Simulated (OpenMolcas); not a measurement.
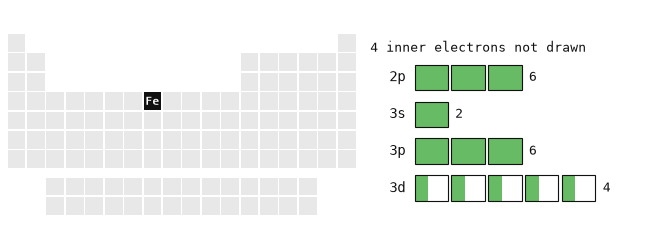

Left, the place of iron in the periodic table; right, the outer shells of the leading configuration of the lowest level: a box for each of the 2l + 1 orbitals, shaded by the share of the shell that is filled, with the electron count at the right.

**Multiconfigurational calculation: Fe⁴⁺ (part 1 of 2)**

Fe⁴⁺, among 6 point charges of −1 e at 1.89 Å, tetragonal octahedron (D4h), axial distortion 0.93, whose field is part of the energies. Computed at this level: state-averaged CASSCF, active space 4 electrons in the shell 3d, basis ANO-RCC-VDZP, DKH2 scalar Hamiltonian, spin-orbit coupling by RASSI with atomic mean-field integrals (OpenMolcas).

## The input
```
&GATEWAY
Coord
1

Fe 0.0 0.0 0.0
Basis=ANO-RCC-VDZP
Group=XYZ
NoMove
AngMom=0.0 0.0 0.0
AMFI
XField
3 Angstrom 0
1.890000 0.000000 0.000000 -1.000000
0.000000 1.890000 0.000000 -1.000000
0.000000 0.000000 1.757700 -1.000000
&SEWARD
&RASSCF
FileOrb=start.orb
Symmetry=1
Spin=5
nActEl=4 0 0
Inactive=3 6
Ras2=5 0
CIRoot=5 5 1
SDav=5
CIMx=300
Iter=120 100
PrWF=0.3
OrbListing=Nothing
MaxOrb=0
>>> COPY $Project.JobIph JOB001
&RASSCF
FileOrb=start.orb
Symmetry=1
Spin=3
nActEl=4 0 0
Inactive=3 6
Ras2=5 0
CIRoot=45 45 1
SDav=45
CIMx=300
Iter=120 100
PrWF=0.3
OrbListing=Nothing
MaxOrb=0
>>> COPY $Project.JobIph JOB002
&RASSCF
FileOrb=start.orb
Symmetry=1
Spin=1
nActEl=4 0 0
Inactive=3 6
Ras2=5 0
CIRoot=50 50 1
SDav=50
CIMx=300
Iter=120 100
PrWF=0.3
OrbListing=Nothing
MaxOrb=0
>>> COPY $Project.JobIph JOB003
&RASSI
NrOfJobIphs=3 5 45 50
1 2 3 4 5
1 2 3 4 5 6 7 8 9 10 11 12 13 14 15 16 17 18 19 20 21 22 23 24 25 26 27
28 29 30 31 32 33 34 35 36 37 38 39 40 41 42 43 44 45
1 2 3 4 5 6 7 8 9 10 11 12 13 14 15 16 17 18 19 20 21 22 23 24 25 26 27
28 29 30 31 32 33 34 35 36 37 38 39 40 41 42 43 44 45 46 47 48 49 50
IphNames
JOB001
JOB002
JOB003
EJob
SpinOrbit
DIPRint=1.0
SOCoupling=1000.0
Subsets=2
Property=9
'ANGMOM' 1 'ANGMOM' 2 'ANGMOM' 3 'MLTPL  1' 1 'MLTPL  1' 2 'MLTPL  1' 3
'AMFI' 1 'AMFI' 2 'AMFI' 3
SOProperty=3
'ANGMOM' 1 'ANGMOM' 2 'ANGMOM' 3
```

The file start.orb holds starting orbitals from an earlier step. A driver script formed the levels outside the program, from RASSI's spin-orbit matrix and the active-space energies, averaged over the components of each term or state.

Hardware: 1 CPU thread, shared host.

Launched with:
```bash
OMP_NUM_THREADS=1 MOLCAS_MEM=1689 MOLCAS_PROJECT=a pymolcas a.inp > a.log  # once for each step of the input, in one work folder
```

## Log (extracts)
```
--- SEWARD ---
Basis set label: FE.ANO-RCC...5S4P2D1F.

      Electronic valence basis set:
      ------------------
      Associated Effective Charge  26.000000 au
      Associated Actual Charge     26.000000 au
      Nuclear Model: Point charge

      Shell  nPrim  nBasis  Cartesian Spherical Contaminant
         s      21       5        X
         p      15       4        X
         d      10       2                 X
         f       6       1                 X
                  Relativistic Douglas-Kroll-Hess integrals:
                    - DKH order of Hamiltonian: 2
                    - DKH order of Properties : 0
                  Atomic mean-field integrals
--- RASSCF ---
Wave function specifications:
      -----------------------------

      Number of closed shell electrons          18
      Number of electrons in active shells       4
      Max number of holes in RAS1 space          0
      Max nr of electrons in RAS3 space          0
      Number of inactive orbitals                9
      Number of active orbitals                  5
      Number of secondary orbitals              20
      Spin quantum number                      2.0
      State symmetry                             1
Orbital specifications:
      -----------------------

      Symmetry species                           1   2
                                                ag  au
      Frozen orbitals                            0   0
      Inactive orbitals                          3   6
      Active orbitals                            5   0
      RAS1 orbitals                              0   0
      RAS2 orbitals                              5   0
      RAS3 orbitals                              0   0
      Secondary orbitals                         7  13
      Deleted orbitals                           0   0
      Number of basis functions                 15  19
      Number of CSFs                             5
      Number of root(s) required                 5
      Iter CI   SX   CI       RASSCF       Energy    max ROT     max BLB   max BLB  Level Ln srch  Step   QN
          iter iter root      energy       change     param      element    value   shift minimum  type update
 Nr of preliminary CI iterations:   1
      Total energies have been shifted. Add                -1000.00 au
        1   1    6    0  -273.80005238    0.00E+00  -2.36E-01*   6  12 2 -6.54E-01*  0.00   0.00    SX    NO
        2   1    5    0  -274.36925637   -5.69E-01*  2.52E-02    5  11 2  2.38E-01*  0.00   0.00    SX    NO
        3   1    5    0  -274.38518763   -1.59E-02*  2.13E-02    6  12 2 -3.67E-02*  0.00   0.00    SX    NO
        4   1    4    0  -274.38688470   -1.70E-03*  9.03E-03    5  11 2  2.28E-02*  0.00   0.00    SX    NO
        5   1    4    0  -274.38722709   -3.42E-04* -2.92E-03    6  12 2 -1.01E-02*  0.00   0.68    QN   YES
        6   1    3    0  -274.38732567   -9.86E-05* -6.24E-05    6  12 2 -1.09E-04*  0.00   1.02    QN   YES
        7   1    2    0  -274.38732570   -3.20E-08* -1.45E-06    4  10 2  5.76E-06   0.00   1.00    QN   YES
        8   1    2    0  -274.38732570   -1.91E-11  -8.03E-07    6  10 1  6.31E-07   0.00   0.99    QN   YES
      Convergence after  8 iterations
        9   1    2    0  -274.38732570   -1.59E-12  -8.03E-07    6  10 1 -2.72E-07   0.00   0.99    QN   YES
      Natural orbitals and occupation numbers for root  1
      sym 1:   1.000000   1.000000  -0.000000   1.000000   1.000000
      Natural orbitals and occupation numbers for root  2
      sym 1:   1.000000   1.000000   1.000000   1.000000   0.000000
      Natural orbitals and occupation numbers for root  3
      sym 1:   1.000000   1.000000   1.000000  -0.000000   1.000000
::    RASSCF root number  1 Total energy:  -1274.39495535
::    RASSCF root number  2 Total energy:  -1274.38845747
::    RASSCF root number  3 Total energy:  -1274.38560498
::    RASSCF root number  4 Total energy:  -1274.38560498
::    RASSCF root number  5 Total energy:  -1274.38200572
--- RASSCF ---
Wave function specifications:
      -----------------------------

      Number of closed shell electrons          18
      Number of electrons in active shells       4
      Max number of holes in RAS1 space          0
      Max nr of electrons in RAS3 space          0
      Number of inactive orbitals                9
      Number of active orbitals                  5
      Number of secondary orbitals              20
      Spin quantum number                      1.0
      State symmetry                             1
Orbital specifications:
      -----------------------

      Symmetry species                           1   2
                                                ag  au
      Frozen orbitals                            0   0
      Inactive orbitals                          3   6
      Active orbitals                            5   0
      RAS1 orbitals                              0   0
      RAS2 orbitals                              5   0
      RAS3 orbitals                              0   0
      Secondary orbitals                         7  13
      Deleted orbitals                           0   0
      Number of basis functions                 15  19
      Number of CSFs                            45
      Number of root(s) required                45
      Iter CI   SX   CI       RASSCF       Energy    max ROT     max BLB   max BLB  Level Ln srch  Step   QN
          iter iter root      energy       change     param      element    value   shift minimum  type update
 Nr of preliminary CI iterations:   1
      Total energies have been shifted. Add                -1000.00 au
        1   1    4    0  -274.20053180    0.00E+00   1.44E-02    4  11 1 -1.72E-02*  0.00   0.00    SX    NO
        2   1    4    0  -274.20134973   -8.18E-04*  4.54E-03    6  12 2 -1.39E-02*  0.00   0.00    SX    NO
        3   1    4    0  -274.20145216   -1.02E-04* -2.25E-03    6  12 2  5.29E-03*  0.00   0.00    SX    NO
        4   1    4    0  -274.20147302   -2.09E-05* -1.02E-03    6  12 2 -2.52E-03*  0.00   0.00    SX    NO
        5   1    4    0  -274.20147743   -4.41E-06* -3.21E-04    6  12 2  1.15E-03*  0.00   0.69    QN   YES
        6   1    2    0  -274.20147860   -1.17E-06* -3.17E-07    6  12 2  1.12E-06   0.00   1.00    QN   YES
        7   1    1    0  -274.20147860    6.82E-13  -2.32E-11    5   7 2  3.18E-08   0.00   0.21    QN   YES
      Convergence after  7 iterations
        8   1    1    0  -274.20147860   -2.27E-13  -2.32E-11    5   7 2  3.18E-08   0.00   0.21    QN   YES
      Natural orbitals and occupation numbers for root  1
      sym 1:   1.379931   0.996510   0.288116   0.996510   0.338933
      Natural orbitals and occupation numbers for root  2
      sym 1:   0.960098   1.325088   0.478155   1.024518   0.212141
      Natural orbitals and occupation numbers for root  3
      sym 1:   0.960098   1.325088   0.212141   1.024518   0.478155
::    RASSCF root number  1 Total energy:  -1274.27259347
::    RASSCF root number  2 Total energy:  -1274.27182116
::    RASSCF root number  3 Total energy:  -1274.27182116
::    RASSCF root number  4 Total energy:  -1274.27058657
::    RASSCF root number  5 Total energy:  -1274.26824348
::    RASSCF root number  6 Total energy:  -1274.26547441
::    RASSCF root number  7 Total energy:  -1274.26547441
::    RASSCF root number  8 Total energy:  -1274.26511448
::    RASSCF root number  9 Total energy:  -1274.26345239
::    RASSCF root number 10 Total energy:  -1274.26345239
::    RASSCF root number 11 Total energy:  -1274.26305887
::    RASSCF root number 12 Total energy:  -1274.25416955
::    RASSCF root number 13 Total energy:  -1274.25348896
::    RASSCF root number 14 Total energy:  -1274.25348896
::    RASSCF root number 15 Total energy:  -1274.25127180
::    RASSCF root number 16 Total energy:  -1274.24851062
::    RASSCF root number 17 Total energy:  -1274.24851062
::    RASSCF root number 18 Total energy:  -1274.24772396
::    RASSCF root number 19 Total energy:  -1274.24289655
::    RASSCF root number 20 Total energy:  -1274.24289655
::    RASSCF root number 21 Total energy:  -1274.24126239
::    RASSCF root number 22 Total energy:  -1274.23935998
::    RASSCF root number 23 Total energy:  -1274.23570567
::    RASSCF root number 24 Total energy:  -1274.23570567
::    RASSCF root number 25 Total energy:  -1274.23479186
::    RASSCF root number 26 Total energy:  -1274.23470393
::    RASSCF root number 27 Total energy:  -1274.23469468
::    RASSCF root number 28 Total energy:  -1274.22987449
::    RASSCF root number 29 Total energy:  -1274.22856510
::    RASSCF root number 30 Total energy:  -1274.22856510
--- RASSCF ---
Wave function specifications:
      -----------------------------

      Number of closed shell electrons          18
      Number of electrons in active shells       4
      Max number of holes in RAS1 space          0
      Max nr of electrons in RAS3 space          0
      Number of inactive orbitals                9
      Number of active orbitals                  5
      Number of secondary orbitals              20
      Spin quantum number                      0.0
      State symmetry                             1
Orbital specifications:
      -----------------------

      Symmetry species                           1   2
                                                ag  au
      Frozen orbitals                            0   0
      Inactive orbitals                          3   6
      Active orbitals                            5   0
      RAS1 orbitals                              0   0
      RAS2 orbitals                              5   0
      RAS3 orbitals                              0   0
      Secondary orbitals                         7  13
      Deleted orbitals                           0   0
      Number of basis functions                 15  19
      Number of CSFs                            50
      Number of root(s) required                50
      Iter CI   SX   CI       RASSCF       Energy    max ROT     max BLB   max BLB  Level Ln srch  Step   QN
          iter iter root      energy       change     param      element    value   shift minimum  type update
 Nr of preliminary CI iterations:   1
      Total energies have been shifted. Add                -1000.00 au
        1   1    4    0  -274.10903566    0.00E+00  -7.22E-03    5  12 1 -8.77E-03*  0.00   0.00    SX    NO
        2   1    4    0  -274.10924902   -2.13E-04* -2.20E-03    6  12 2 -7.13E-03*  0.00   0.00    SX    NO
        3   1    4    0  -274.10927476   -2.57E-05* -1.10E-03    6  12 2  2.63E-03*  0.00   0.00    SX    NO
        4   1    4    0  -274.10927990   -5.15E-06* -4.90E-04    6  12 2 -1.25E-03*  0.00   0.00    SX    NO
        5   1    4    0  -274.10928097   -1.06E-06*  1.54E-04    6  12 2  5.64E-04*  0.00   0.69    QN   YES
        6   1    2    0  -274.10928125   -2.77E-07*  1.17E-07    3  12 2 -2.62E-07   0.00   1.00    QN   YES
        7   1    1    0  -274.10928125    0.00E+00  -4.36E-11    5   7 2  2.52E-08   0.00   0.33    QN   YES
      Convergence after  7 iterations
        8   1    1    0  -274.10928125    0.00E+00  -4.36E-11    5   7 2  2.52E-08   0.00   0.33    QN   YES
      Natural orbitals and occupation numbers for root  1
      sym 1:   0.999038   1.256360   0.019742   0.999038   0.725821
      Natural orbitals and occupation numbers for root  2
      sym 1:   0.999667   1.228173   0.036868   0.999667   0.735624
      Natural orbitals and occupation numbers for root  3
      sym 1:   0.836801   1.244357   0.306775   1.244357   0.367709
::    RASSCF root number  1 Total energy:  -1274.21427856
::    RASSCF root number  2 Total energy:  -1274.21422864
::    RASSCF root number  3 Total energy:  -1274.21088922
::    RASSCF root number  4 Total energy:  -1274.21028337
::    RASSCF root number  5 Total energy:  -1274.21028337
::    RASSCF root number  6 Total energy:  -1274.20774021
::    RASSCF root number  7 Total energy:  -1274.20500922
::    RASSCF root number  8 Total energy:  -1274.20500922
::    RASSCF root number  9 Total energy:  -1274.20496342
::    RASSCF root number 10 Total energy:  -1274.20444138
::    RASSCF root number 11 Total energy:  -1274.20380273
::    RASSCF root number 12 Total energy:  -1274.20377348
::    RASSCF root number 13 Total energy:  -1274.20377348
::    RASSCF root number 14 Total energy:  -1274.19954951
::    RASSCF root number 15 Total energy:  -1274.19954951
::    RASSCF root number 16 Total energy:  -1274.19883162
::    RASSCF root number 17 Total energy:  -1274.19514665
::    RASSCF root number 18 Total energy:  -1274.19246157
::    RASSCF root number 19 Total energy:  -1274.18962623
::    RASSCF root number 20 Total energy:  -1274.18962623
::    RASSCF root number 21 Total energy:  -1274.18775464
::    RASSCF root number 22 Total energy:  -1274.18598657
::    RASSCF root number 23 Total energy:  -1274.16208821
::    RASSCF root number 24 Total energy:  -1274.15538716
::    RASSCF root number 25 Total energy:  -1274.15170414
::    RASSCF root number 26 Total energy:  -1274.14709333
::    RASSCF root number 27 Total energy:  -1274.14388921
::    RASSCF root number 28 Total energy:  -1274.14388921
::    RASSCF root number 29 Total energy:  -1274.11515844
::    RASSCF root number 30 Total energy:  -1274.11515844
```

(Continued in part 2.) Outcome of the run: converged.

The OpenMolcas run behind this took 30 s of wall time on one thread (processor not recorded).
